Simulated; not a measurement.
# Si: freezing in a mode, part 2 of 2

Aim: for Si, freeze in mode 18 at growing amplitude.

DFT r2SCAN, scalar-relativistic, plane waves, PAW. Earlier steps stand in the parts before.

## 10. At x = 0.075 Å

input.yaml

```yaml
crystal:
  lattice:
    - [-3.8319083593, 0.0, 0.0]
    - [0.0, 0.0, -6.3418199252]
    - [0.0, -6.6370599682, 0.0]
  atoms:
    - { symbol: Si, position: [0.4804275069, 0.9369091215, 0.1666666667] }
    - { symbol: Si, position: [1.0195724931, 0.9369091215, 0.6666666667] }
    - { symbol: Si, position: [-0.0195724931, 0.4369091215, 0.3333333333] }
    - { symbol: Si, position: [0.5195724931, 0.4369091215, 0.8333333333] }
    - { symbol: Si, position: [0.5195724931, 0.5630908785, 0.1666666667] }
    - { symbol: Si, position: [0.9804275069, 0.5630908785, 0.6666666667] }
    - { symbol: Si, position: [0.0195724931, 0.0630908785, 0.3333333333] }
    - { symbol: Si, position: [0.4804275069, 0.0630908785, 0.8333333333] }
basis:
  ecutwfc: 500
kpoints:
  mp_grid: { grid: [8, 4, 4] }
hamiltonian:
  xc: r2scan
scf:
  occupations: { method: gaussian, width: 0.05 }
output:
  forces: true
  stress: true
  eigenvalues: true
```

Run with:

```console
> dft run input.yaml --threads 2 --pin off --max-ram 5120MiB --backend cpu --events-out ev --progress --plain --runs-dir out
```

Output, shortened:

```text
[...]
SCF converged after 6 iterations
Free energy (F): -5111.871602 eV
[...]
E sigma→0 (E₀):  -5111.871602 eV
Fermi energy:    6.617453 eV
[...]
--- Forces (eV/Å), atoms counted from 1 ---
  atom   1  Si    -1.86523692     0.28371407     0.22401747
  atom   2  Si     1.86523692     0.28371407     0.22401747
  atom   3  Si    -1.86523692    -0.28371407     0.22401747
  atom   4  Si     1.86523692    -0.28371407     0.22401747
  atom   5  Si     1.86523692     0.28371407    -0.22401747
  atom   6  Si    -1.86523692     0.28371407    -0.22401747
  atom   7  Si     1.86523692    -0.28371407    -0.22401747
  atom   8  Si    -1.86523692    -0.28371407    -0.22401747
[...]
--- Stress (GPa, compression-positive) ---
        1.699554       0.000000       0.000000
        0.000000       1.174845       0.000000
        0.000000       0.000000       0.127480
  P = ⅓ Tr σ = 1.0006 GPa (10.006 kbar)
--- Band table (eV; the first three rows and the last of 45) ---
  k-point 0: bands = ["-6.4499", "-4.1633", "-4.0915", "-2.4608", "-1.7099", "-1.1768", "0.0991", "1.4680", "3.1684", "3.2080", "4.4127", "4.8327", "5.0239", "6.1502", "6.3446", "6.3956", "6.8394", "7.6635", "8.1649", "8.4562", "8.6040", "9.3086", "9.6189"]
[...]
```

Wall time 6.7 s (2 threads of Intel Xeon 6975P-C (Granite Rapids), shared host); peak memory 0.78 GiB.

## 11. At x = 0.025 Å

input.yaml

```yaml
crystal:
  lattice:
    - [-3.8319083593, 0.0, 0.0]
    - [0.0, 0.0, -6.3418199252]
    - [0.0, -6.6370599682, 0.0]
  atoms:
    - { symbol: Si, position: [0.4934758356, 0.9369091215, 0.1666666667] }
    - { symbol: Si, position: [1.0065241644, 0.9369091215, 0.6666666667] }
    - { symbol: Si, position: [-0.0065241644, 0.4369091215, 0.3333333333] }
    - { symbol: Si, position: [0.5065241644, 0.4369091215, 0.8333333333] }
    - { symbol: Si, position: [0.5065241644, 0.5630908785, 0.1666666667] }
    - { symbol: Si, position: [0.9934758356, 0.5630908785, 0.6666666667] }
    - { symbol: Si, position: [0.0065241644, 0.0630908785, 0.3333333333] }
    - { symbol: Si, position: [0.4934758356, 0.0630908785, 0.8333333333] }
basis:
  ecutwfc: 500
kpoints:
  mp_grid: { grid: [8, 4, 4] }
hamiltonian:
  xc: r2scan
scf:
  occupations: { method: gaussian, width: 0.05 }
output:
  forces: true
  stress: true
  eigenvalues: true
  write_density: true
  write_potential: true
  elf: true
  volumetric_format: npy
```

Run with:

```console
> dft run input.yaml --threads 2 --pin off --max-ram 5120MiB --backend cpu --events-out ev --progress --plain --runs-dir out
```

Output, shortened:

```text
[...]
SCF converged after 6 iterations
Free energy (F): -5112.366700 eV
[...]
E sigma→0 (E₀):  -5112.366700 eV
Fermi energy:    6.652391 eV
[...]
--- Forces (eV/Å), atoms counted from 1 ---
  atom   1  Si    -0.61595039     0.03215165     0.02130955
  atom   2  Si     0.61595039     0.03215165     0.02130955
  atom   3  Si    -0.61595039    -0.03215165     0.02130955
  atom   4  Si     0.61595039    -0.03215165     0.02130955
  atom   5  Si     0.61595039     0.03215165    -0.02130955
  atom   6  Si    -0.61595039     0.03215165    -0.02130955
  atom   7  Si     0.61595039    -0.03215165    -0.02130955
  atom   8  Si    -0.61595039    -0.03215165    -0.02130955
[...]
--- Stress (GPa, compression-positive) ---
        0.227148       0.000000       0.000000
        0.000000       0.118478       0.000000
        0.000000       0.000000      -0.000426
  P = ⅓ Tr σ = 0.1151 GPa (1.151 kbar)
--- Band table (eV; the first three rows and the last of 45) ---
  k-point 0: bands = ["-6.4224", "-4.1259", "-4.0350", "-2.4598", "-1.6251", "-1.1779", "0.1161", "1.4800", "3.1332", "3.2422", "4.6657", "4.7566", "4.8887", "5.9930", "6.3517", "6.3572", "6.9466", "7.7103", "8.4521", "8.5044", "8.8458", "9.0414", "9.5801", "9.7105"]
[...]
```

It took 8.3 s on 2 threads of Intel Xeon 6975P-C (Granite Rapids), shared host; peak memory 0.78 GiB.

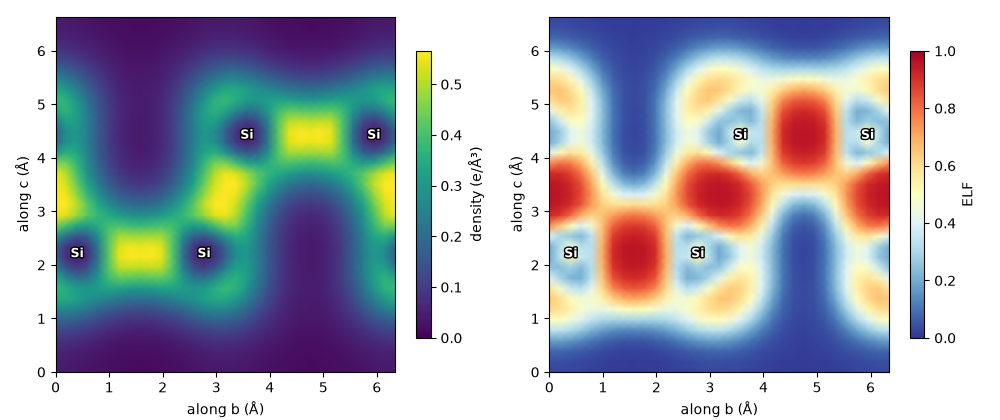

Density (left) and ELF (right) in a lattice plane of the grid's cell (edges 6.34 and 6.64 Å, at 0.007 of the third edge), which holds Si. Only atoms in the plane are labelled. Both are smooth fields of the valence electrons: close to the nuclei they are not physical.

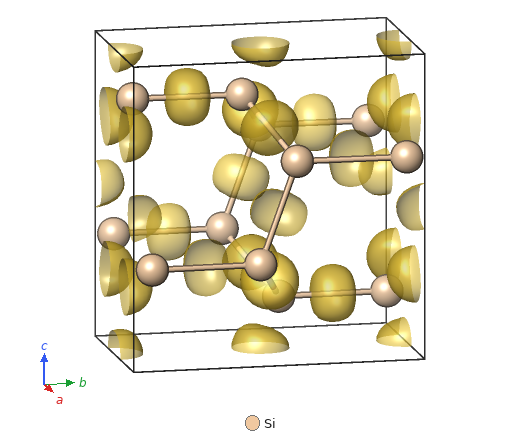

Surface of ELF = 0.85, drawn in one cell.

The highest ELF values outside the cores: 0.96 on the Si–Si line, 1.1 Å from Si.

## 12. All points together

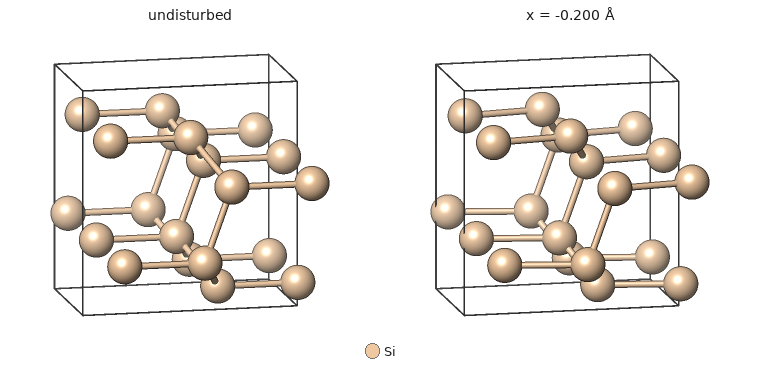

The undisturbed cell and the costliest point of the scan, at one scale, with neighbouring cells.

All points in order; energies are free energies above the reference cell:

| x (Å) | ΔE (meV/cell) | force along the mode (eV/Å) | pressure (GPa) | gap on the mesh (eV) |
| --- | --- | --- | --- | --- |
| -0.200 | 4047.2 | 40.992 | 7.3 | 0.00 |
| -0.100 | 993.6 | 20.050 | 1.8 | 0.32 |
| 0.000 | 0.0 | 0.000 | 0.0 | 0.61 |
| 0.025 | 61.6 | -4.928 | 0.1 | 0.59 |
| 0.050 | 246.7 | -9.890 | 0.4 | 0.53 |
| 0.075 | 556.7 | -14.922 | 1.0 | 0.44 |
| 0.125 | 1560.2 | -25.298 | 2.8 | 0.17 |
| 0.150 | 2258.5 | -30.531 | 4.0 | 0.06 |
| 0.175 | 3088.8 | -35.800 | 5.5 | 0.00 |

Not run, since symmetry makes them alike: 0.200 repeats -0.200, -0.150 repeats 0.150, 0.100 repeats -0.100, -0.050 repeats 0.050. Energy, pressure and gap are the same there.

Where the gap reads zero, the mesh chosen for the insulator is on the coarse side.

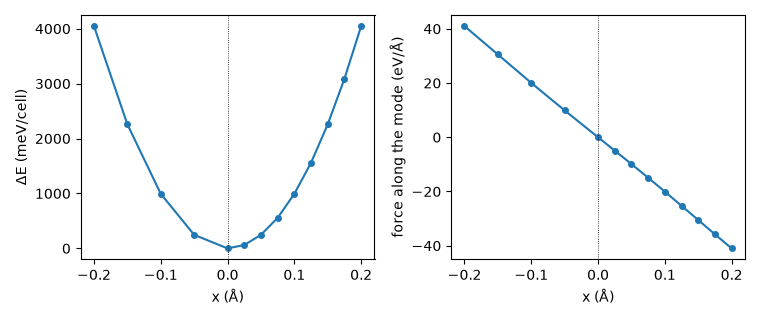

ΔE and force along the mode along the scan; points alike by symmetry are filled in.

## 13. Results

This closing draws on all 2 parts.

| quantity | value |
| --- | --- |
| harmonic wavenumber of the mode | 488 cm⁻¹ |
| the same from the force at an amplitude of 0.025 Å | 488 cm⁻¹ |

**Reading.** The force at the smallest amplitude gives 488 cm⁻¹ against 488 cm⁻¹ from the phonon run, so the curve is close to a parabola there. No sampled point lies below the undisturbed cell. The gap on the mesh, 0.61 eV at the start, reads zero at x = -0.200.
